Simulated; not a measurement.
# Density of states of ZnS by PBE, PBEsol and LDA

ZnS, hexagonal, space group P6₃mc (No. 186), with a = 3.811 Å and c = 6.234 Å. The same cell was run with PBE, PBEsol and LDA. Each set counts from its own valence-band top. Curves are smoothed (Gaussian, σ = 0.1 eV).

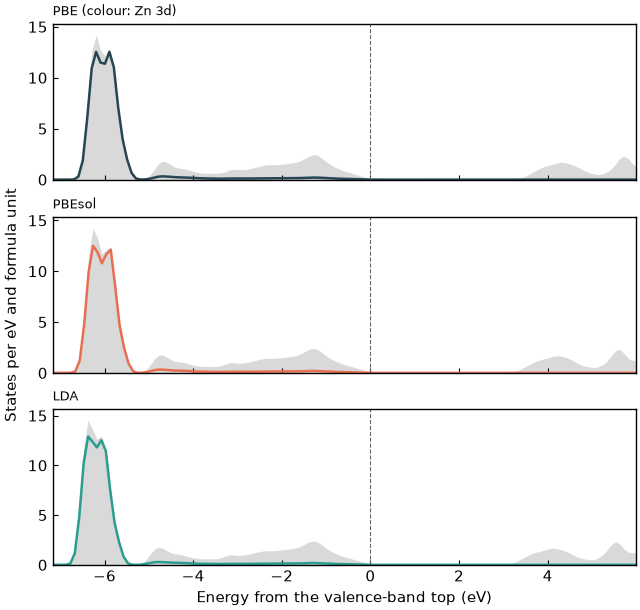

Means are taken over the group of filled bands that holds most of a shell.

| level | gap (eV) | mean energy of filled Zn 3d (eV) | mean energy of filled S 3p (eV) | mean energy of filled S 3s (eV) |
| --- | --- | --- | --- | --- |
| PBE | 2.25 | −6.01 | −2.23 | −12.25 |
| PBEsol | 2.11 | −6.05 | −2.25 | −12.24 |
| LDA | 1.99 | −6.17 | −2.28 | −12.21 |

PBE gives the widest gap, 2.25 eV, and LDA the narrowest, 1.99 eV. Counted from the valence-band top, the filled Zn 3d states lie at −6.01 eV on average with PBE and at −6.17 eV with LDA.

Unless a measurement is named, the values are calculated.

What the underlying runs cost (SCF, bands and DOS, ZnS, 4 atoms, k-mesh 12×12×4, cutoff 420 eV, dense mesh 12×12×8), all on 2 threads of Arm Neoverse V1, shared host:

| level | wall time |
| --- | --- |
| PBE | 23 s |
| PBEsol | 24 s |
| LDA | 23 s |
